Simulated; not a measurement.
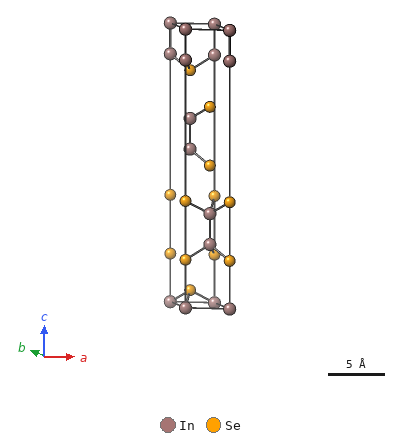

**Figure 1.** The input geometry (ball-and-stick view of the cell 3 times as large as that of the calculation, set on its symmetry axes, seen slightly off an axis).

InSe: single-point calculation

The run: single-point calculation of InSe (R3m, 4 atoms in the cell). Method and program: DFT, r2SCAN, plane waves, PAW, no spin polarisation.

The structure derives from an entry of the Crystallography Open Database. The geometry comes from this level: r2scan-rvv10.

Log:
```
basis.fft_grid_basis auto: the FFT boxes are laid along the combinations [[1, -1, 0], [0, 1, 0], [0, -1, 1]] of the cell's own vectors, 4.021, 8.725 and 4.021 Å long. The dense box has 30×64×30 points. Along the cell's own vectors, as sized, it would have 64×64×64, 4.55 times as many. Of the 6 symmetry operations that the crystal satisfies within crystal.symmetry.tolerance (time reversal apart; of a slab, those that keep its plane) the dense box along the cell's own vectors carries 6, and the one as laid loses 4 of those. basis.fft_grid_basis: typed keeps the cell's own vectors: state it where this run's energies or levels are differenced outside the engine with another run's, or held beside a run that keeps those vectors. Those combinations have planes normal to reciprocal vector 3, as the cell's own vectors have. Each planar average written beside output.write_density, output.write_potential has a row for each plane of the box: 30. The volumetric files lie along those combinations, not along the cell's own vectors: a cube or XSF file states them, and fields.json those of NumPy files.
scf.n_extra_bands = 5 over 29 filled bands (N_el = 58.0): the run solves 34 bands
Engine: dft, aarch64-unknown-linux-gnu
Pseudopotentials: kind: paw
Pseudopotential: In, paw, valence charge 13, recommended cutoff 500 eV (meta_gga), In.paw
Pseudopotential: Se, paw, valence charge 16, recommended cutoff 500 eV (meta_gga), Se.paw
Functional definition: r2SCAN
  parameter k0 = 0.174
  parameter k1 = 0.065
  parameter a1 = 4.9479
  exchange = r2scan_x(k0 = k0, k1 = k1, a1 = a1)
  correlation = r2scan_c
Crystal: 4 atoms, lattice volume = 117.775 Å³
Basis set: ecut = 500 eV, 3001 PW (Γ), FFT grids on a1−a2, a2, −a2+a3, exchange–correlation on 120×256×120 points (64 copies of the dense FFT grid, shifted against one another)
Bands: 34, of which v1, the nominal top of the filled ones, is band 29 counted from 1 (28 counted from 0)
Symmetry: 6 space group operations
Space group: R3m (ITA 160), of the structure as read, at distance tolerance 4.9e-5 Å
k-points: 65 of 512 (time reversal used)
Non-local potential: In, projectors of the file, l = 0: 2, l = 1: 2, l = 2: 2, l = 3: 2
Non-local potential: Se, projectors of the file, l = 0: 2, l = 1: 2, l = 2: 3, l = 3: 1
PAW form: soft (Blöchl's): semilocal exchange-correlation on the pseudo side does not see the compensation charge
PAW frozen core: In, regenerated for the run's functional (the file was generated under x = pbe(κ = 0.804, μ = 0.2195149727645171), c = pbe(β = 0.06672455060314922))
PAW frozen core: Se, regenerated for the run's functional (the file was generated under x = pbe(κ = 0.804, μ = 0.2195149727645171), c = pbe(β = 0.06672455060314922))
PAW one-centre angular grid: In, 590 points (default); XC on 289 of its mesh's 2783 points in the sphere
PAW one-centre angular grid: Se, 590 points (default); XC on 160 Gauss nodes
Initial density: superposition of atomic densities (neutral atoms: chi_scale 0, normalization atom), corrected by the library's trained network
Initial wavefunctions: pseudopotential atomic-orbital guess
Functional: x = r2scan, c = r2scan; τ floored in thin density (d = 2e-4 eV/Å³)
SCF iter   1: F=—  HF=-22182.589914 eV  |F-HF|=—  |Δ(HF+E_count)|=         —  Δρ=5.93e-3  dr2=3.21e-2  dr2_τ=1.55e-2  ethr=1.77e-3  ⟨swp⟩=5.0  Hψ=7982  notcnv=0  defer=195
preconditioner: auto → Resta (q_TF=auto, 2.424 Å⁻¹)  ε∞=3.2  [insulator: Δε(μ)=0.803 eV  Ē_g=14.292 eV  n_scr=30 (ndim 8)  ℏωp=21.1 eV  f_vac=0.090  ε∞_Penn≈3.2]
SCF iter   2: F=—  HF=-22182.602314 eV  |F-HF|=—  |Δ(HF+E_count)|=   1.24e-2  Δρ=2.48e-3  dr2=5.32e-3  dr2_τ=2.25e-4  ethr=5.53e-5  ⟨swp⟩=2.7  Hψ=4140  notcnv=0  defer=195
SCF iter   3: F=—  HF=-22182.602522 eV  |F-HF|=—  |Δ(HF+E_count)|=   2.08e-4  Δρ=6.81e-4  dr2=4.84e-4  dr2_τ=1.37e-5  ethr=9.17e-6  ⟨swp⟩=2.8  Hψ=3476  notcnv=0  defer=195
SCF iter   4: F=—  HF=-22182.602607 eV  |F-HF|=—  |Δ(HF+E_count)|=   8.51e-5  Δρ=1.70e-4  dr2=3.87e-5  dr2_τ=1.44e-6  ethr=8.35e-7  ⟨swp⟩=3.0  Hψ=4160  notcnv=0  defer=195
SCF iter   5: F=—  HF=-22182.602613 eV  |F-HF|=—  |Δ(HF+E_count)|=   6.00e-6  Δρ=5.39e-5  dr2=5.18e-6  dr2_τ=1.21e-7  ethr=6.68e-8  ⟨swp⟩=2.0  Hψ=4030  notcnv=0  defer=76
SCF iter   6: F=—  HF=-22182.602615 eV  |F-HF|=—  |Δ(HF+E_count)|=   1.69e-6  Δρ=1.65e-5  dr2=6.78e-7  dr2_τ=1.39e-8  ethr=8.93e-9  ⟨swp⟩=2.0  Hψ=3218  notcnv=0  defer=85
SCF iter   7: F=-22182.602615 eV  HF=-22182.602615 eV  |F-HF|=2.09e-8  |Δ(HF+E_count)|=   2.55e-7  Δρ=5.04e-6  dr2=3.94e-8  dr2_τ=2.88e-9  ethr=1.72e-10  ⟨swp⟩=14.1  Hψ=17726  notcnv=0
SCF 1 converged in 7 iterations: F = -22182.602615 eV  dr2 = 3.94e-8
  Residual-converged pass: ⟨swp⟩=1.0  Hψ=2470  notcnv=0  max |occ|·‖R‖ = 7.0e-9 eV (tolerance 1.0e-8 eV)  dr2=3.94e-8  dr2_τ=2.88e-9  dr2_onsite=3.15e-9  max |Δocc| = 0.0e0
  greatest PAW one-centre occupation: 1.000 electrons in one spin orbital (limit 2), on the Se atom at site 3 (counted from 0), in its partial waves of l = 2
```

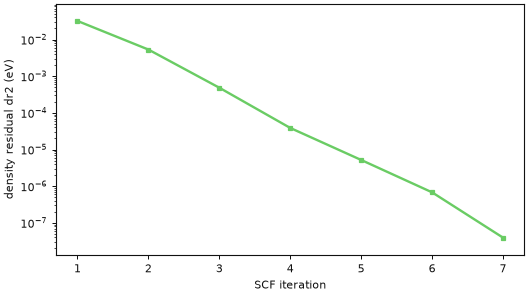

**Figure 2.** Convergence of the self-consistent field: density residual dr2 against the SCF iteration. The residual falls at every step.

```
NSCF: frozen V_eff on 8 k-points
SCF converged after 7 iterations
Free energy (F): -22182.602615 eV
Harris-Foulkes:  -22182.602615 eV  (|F-HF|=2.09e-8)
Internal energy: -22182.602615 eV  (E = F + TS)
E sigma→0 (E₀):  -22182.602615 eV
Fermi energy:    6.975757 eV
--- Per-component energies (eV) ---
  E_band       = -959.841337
  E_kinetic    = 722.973425
  E_local      = -7938.772691  (includes V_loc(G=0)·N_el)
  E_nonlocal   = -454.857567
  E_hartree    = 3661.376669
  E_xc         = -597.937327
  E_vxc        = -424.092611  (∫ρ·V_xc dr)
  E_paw        = -12219.680139  (= ΣΔE_a)
  E_vpaw       = -213.006667  (= ΣTr[D̂ρ^β])
  E_aug_tail   = -0.000400  (compensation charges beyond the density's cutoff)
  E_vtau       = 25.166148  (kinetic-family band-sum trace: ∫τ·v_τ [+ j·A + Jᵃ·Aᵃ] dr)
  E_ewald      = -5354.106135
  E_core_change = -1.598449  (= ΣΔE_core)
  E_smearing   = -0.000000  (= −TS)
  E_closure    = 0.000000  (closes the sum)
  Σ components = -22182.602615   (vs F -22182.602615, Δ=0.00e0)
--- Forces (eV/Å), atoms counted from 1 ---
  atom   1  In     0.00000000     0.00000000    -0.01183715
  atom   2  In     0.00000000    -0.00000000     0.01117419
  atom   3  Se     0.00000000    -0.00000000     0.02982551
  atom   4  Se     0.00000000     0.00000000    -0.02917567
  max |Σ_I F_I| component: 1.31e-5 eV/Å
--- Stress (GPa, compression-positive) ---
        0.779794       0.000000       0.000000
        0.000000       0.779794      -0.000000
        0.000000      -0.000000       0.791166
  P = ⅓ Tr σ = 0.7836 GPa (7.836 kbar)
--- Band table (eV; the first three rows and the last of 65) ---
  k-point 0: bands = ["-41.2691", "-41.2691", "-41.2658", "-41.2658", "-41.2391", "-41.2391", "-41.2370", "-41.2370", "-41.2271", "-41.2254", "-8.3946", "-8.1966", "-8.1966", "-8.1075", "-8.1075", "-8.0927", "-8.0927", "-7.8998", "-7.8998", "-7.8885", "-7.0335", "-6.6141", "0.5092", "3.6132", "5.4843", "5.5797", "5.5797", "5.6635", "5.6635", "8.9643", "9.5047", "11.6126", "11.6126", "12.7319"]
  k-point 1: bands = ["-41.2691", "-41.2690", "-41.2658", "-41.2657", "-41.2391", "-41.2391", "-41.2370", "-41.2370", "-41.2270", "-41.2253", "-8.3970", "-8.2540", "-8.1939", "-8.1733", "-8.0969", "-8.0961", "-8.0849", "-7.9349", "-7.9012", "-7.8304", "-6.8562", "-6.4670", "0.6249", "3.3174", "4.6293", "5.2176", "5.3833", "5.4983", "5.8538", "9.3124", "10.1426", "10.9368", "11.7616", "12.2609"]
  k-point 2: bands = ["-41.2690", "-41.2689", "-41.2658", "-41.2656", "-41.2392", "-41.2391", "-41.2371", "-41.2370", "-41.2270", "-41.2253", "-8.4353", "-8.3220", "-8.2933", "-8.1907", "-8.1071", "-8.0687", "-8.0623", "-7.9534", "-7.9045", "-7.7768", "-6.4325", "-6.1082", "0.8295", "2.4879", "3.4243", "4.8959", "4.9902", "5.1157", "5.9380", "9.2788", "9.4893", "11.4431", "11.6165", "11.9705"]
  k-point 64: bands = ["-41.2691", "-41.2691", "-41.2658", "-41.2658", "-41.2391", "-41.2391", "-41.2370", "-41.2370", "-41.2271", "-41.2254", "-8.3944", "-8.1968", "-8.1968", "-8.1073", "-8.1073", "-8.0927", "-8.0927", "-7.8997", "-7.8997", "-7.8975", "-6.8754", "-6.7806", "0.8647", "2.6512", "5.5039", "5.5039", "5.7460", "5.7460", "6.9758", "7.7980", "9.5378", "11.5327", "11.5327", "13.0182"]
```

File bands.tsv:
```
# k_distance	band_0	band_1	band_2	band_3	band_4	band_5	band_6	band_7	band_8	band_9	band_10	band_11	band_12	band_13	band_14	band_15	band_16	band_17	band_18	band_19	band_20	band_21	band_22	band_23	band_24	band_25	band_26	band_27	band_28	band_29	band_30	band_31	band_32	band_33
# fermi_ev = 6.975757
# lock_threshold_ev = 1e-6
# [0, 0, 0] at k_distance = 0.000000
# [-0.5, -0.5, -0.5] at k_distance = 0.373525
# [-0.5, -0.1793653855, -0.8206346145] at k_distance = 1.375539
# [-0.1793653855, 0.1793653855, -0.5] at k_distance = 1.633868
# [0, 0, -0.5] at k_distance = 2.194402
# [0, 0.3396826928, -0.3396826928] at k_distance = 2.739851
# [-0.3396826928, 0, -0.6603173072] at k_distance = 2.991228
# [-0.5, 0, -0.5] at k_distance = 3.492235
# levels_relative_to = fermi_ev
# free_energy_ev = -22182.602615
# largest_residual_norms_ev = 3.138e-4 3.214e-4 3.296e-4 3.274e-4 4.190e-4 3.403e-4 3.403e-4 3.594e-4 3.339e-4 3.327e-4 1.823e-4 2.193e-4 3.192e-4 2.822e-4 2.787e-4 2.899e-4 2.927e-4 2.710e-4 2.594e-4 3.632e-4 5.957e-4 5.725e-4 2.331e-3 1.748e-3 2.754e-3 2.326e-3 2.791e-3 3.046e-3 2.711e-3 9.231e-4 1.228e-3 1.277e-3 1.488e-3 2.345e-3
0.000000	-48.244815	-48.244815	-48.241544	-48.241544	-48.214885	-48.214885	-48.212788	-48.212788	-48.202830	-48.201113	-15.370317	-15.172396	-15.172396	-15.083221	-15.083221	-15.068411	-15.068411	-14.875537	-14.875537	-14.864284	-14.009305	-13.589869	-6.466542	-3.362581	-1.491414	-1.396024	-1.396024	-1.312300	-1.312300	1.988567	2.528933	4.636824	4.636824	5.756156
0.373525	-48.244815	-48.244815	-48.241544	-48.241544	-48.214885	-48.214885	-48.212788	-48.212788	-48.202830	-48.201113	-15.370134	-15.172599	-15.172599	-15.083090	-15.083090	-15.068446	-15.068446	-14.875424	-14.875424	-14.873227	-13.851150	-13.756369	-6.111070	-4.324545	-1.471898	-1.471898	-1.229777	-1.229777	0.000000	0.822216	2.562076	4.556932	4.556932	6.042482
1.375539	-48.244637	-48.244607	-48.241365	-48.241337	-48.214943	-48.214916	-48.212847	-48.212818	-48.202649	-48.200933	-15.506965	-15.409814	-15.301857	-15.190268	-15.069353	-15.027636	-15.018171	-14.915627	-14.908736	-14.700547	-12.499634	-12.442080	-6.376181	-5.563538	-4.091036	-3.743672	-2.600814	-2.303028	-1.845397	1.947217	2.807237	3.689471	4.826589	6.135116
1.633868	-48.244637	-48.244607	-48.241365	-48.241337	-48.214943	-48.214916	-48.212847	-48.212818	-48.202649	-48.200933	-15.506965	-15.409814	-15.301857	-15.190268	-15.069353	-15.027636	-15.018171	-14.915627	-14.908736	-14.700547	-12.499634	-12.442080	-6.376181	-5.563538	-4.091036	-3.743672	-2.600814	-2.303028	-1.845397	1.947217	2.807237	3.689471	4.826589	6.135116
2.194402	-48.244787	-48.244500	-48.241516	-48.241229	-48.214961	-48.214889	-48.212869	-48.212786	-48.202668	-48.200952	-15.510860	-15.394813	-15.303142	-15.167430	-15.096909	-15.005999	-15.000004	-14.944863	-14.883862	-14.703987	-12.719906	-12.542184	-6.573508	-5.706819	-3.557852	-2.431603	-2.416045	-2.347410	-1.731315	1.477898	2.278871	4.057455	4.363190	5.034719
2.739851	-48.244629	-48.244614	-48.241358	-48.241343	-48.214943	-48.214917	-48.212846	-48.212819	-48.202648	-48.200932	-15.507411	-15.409786	-15.301860	-15.190432	-15.069045	-15.027906	-15.018180	-14.914249	-14.910079	-14.700452	-12.500926	-12.435471	-6.373917	-5.564043	-4.095540	-3.762196	-2.638418	-2.281888	-1.816799	1.988001	2.727596	3.715332	4.801400	6.158210
2.991228	-48.244629	-48.244614	-48.241358	-48.241343	-48.214943	-48.214917	-48.212846	-48.212819	-48.202648	-48.200932	-15.507411	-15.409786	-15.301860	-15.190432	-15.069045	-15.027906	-15.018180	-14.914249	-14.910079	-14.700452	-12.500926	-12.435471	-6.373917	-5.564043	-4.095540	-3.762196	-2.638418	-2.281888	-1.816799	1.988001	2.727596	3.715332	4.801400	6.158210
3.492235	-48.244787	-48.244500	-48.241516	-48.241229	-48.214961	-48.214889	-48.212869	-48.212786	-48.202668	-48.200952	-15.503563	-15.403091	-15.302143	-15.167918	-15.096802	-15.005801	-15.000000	-14.946166	-14.883522	-14.704178	-12.635458	-12.627729	-6.512575	-5.823596	-3.315186	-2.691535	-2.607014	-2.146020	-1.571712	1.509244	2.233477	3.710416	3.973640	4.639409
```

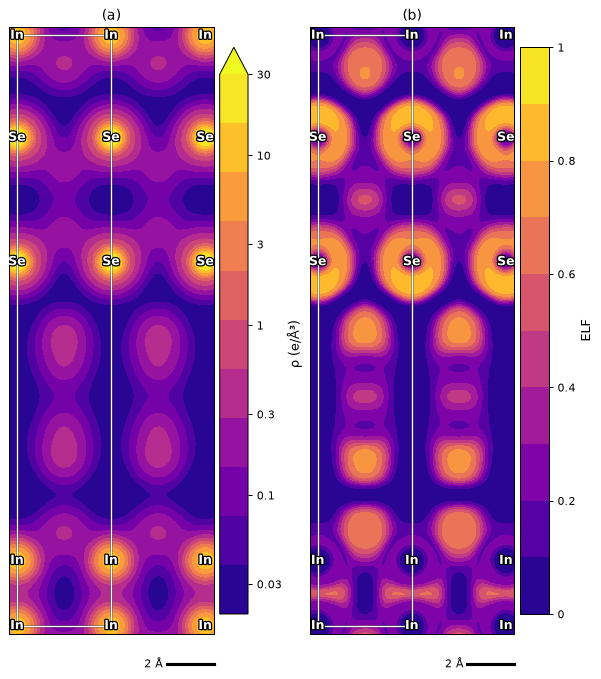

**Figure 3.** (a) valence charge density (pseudo); (b) electron localisation function on the (100) plane of the conventional cell. The plane passes through In and Se nuclei. In–In (2.79 Å): the density is about 0.35 e/Å³ at the midpoint; the ELF is about 0.60 at the midpoint. Away from the nuclei the density in this plane falls to 0.007 e/Å³ at its lowest. Core electrons are frozen (PAW), so the fields are smoothed inside the atomic spheres.

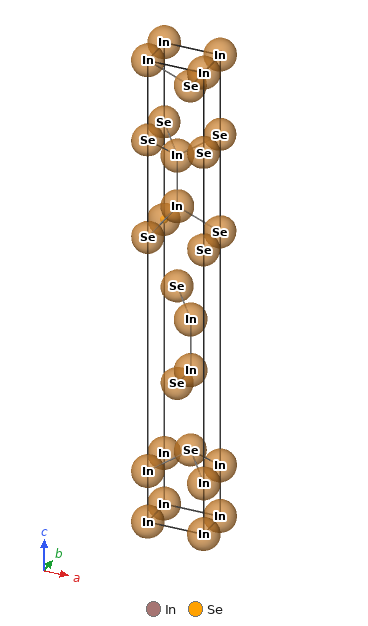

**Figure 4.** Isosurface of the valence pseudo-density at 0.8 e/Å³ (orange), seen slightly off an axis. Sticks mark near contacts. The outline is the cell set on symmetry axes. At this value the density breaks into separate islands; it holds about 70 % of the electrons treated as valence (semicore included). It is pinched off along the In–Se (2.64 Å) and In–In (2.79 Å) contacts. On the grid the lowest density along these lines, outside the cores, is 0.39 e/Å³ (In–Se, 2.64 Å) and 0.35 e/Å³ (In–In, 2.79 Å).

This output came from the following input.

Input file:
```yaml
crystal:
  lattice:
    - [2.0105578914, 1.1607961398, 8.4106657114]
    - [-2.0105578914, 1.1607961398, 8.4106657114]
    - [0.0, -2.3215922797, 8.4106657114]
  atoms:
    - { symbol: In, position: [0.0004771561, 0.0004771561, 0.0004771561] }
    - { symbol: In, position: [0.1108703981, 0.1108703981, 0.1108703981] }
    - { symbol: Se, position: [0.6169580812, 0.6169580812, 0.6169580812] }
    - { symbol: Se, position: [0.8276943647, 0.8276943647, 0.8276943647] }
kpoints:
  mp_grid: { grid: [8, 8, 8] }
  band_path:
    path:
      - [0.0, 0.0, 0.0]
      - [-0.5, -0.5, -0.5]
      - [-0.5, -0.1793653855, -0.8206346145]
      - [-0.1793653855, 0.1793653855, -0.5]
      - [0.0, 0.0, -0.5]
      - [0.0, 0.3396826928, -0.3396826928]
      - [-0.3396826928, 0.0, -0.6603173072]
      - [-0.5, 0.0, -0.5]
    npoints: 1
hamiltonian:
  xc: r2scan
scf:
  occupations: { method: fixed }
  n_extra_bands: 5
output:
  forces: true
  stress: true
  eigenvalues: true
  write_density: true
  write_potential: true
  elf: true
  volumetric_format: npy
```

Command:
```bash
dft run input.yaml --threads 4 --pin off --max-ram 9216MiB --backend cpu --events-out ev --progress --plain --runs-dir out
```

Key numbers:

| quantity | value |
| --- | --- |
| outcome | converged |
| space group (tolerance 0.01 Å) | R3m (160) |
| electrons treated | 58 |
| free energy | −22182.6026 eV |
| Fermi energy | 6.976 eV |
| gap on the k-point mesh | 0.82 eV |
| pressure | 0.78 GPa |
| largest force (length of the vector) | 0.030 eV/Å |
| hardware | 4 threads of Arm Neoverse V1, 24 GiB of memory available, shared host |
| wall time | 25 s (CPU time 96 s) |
| peak memory | 0.8 GiB |
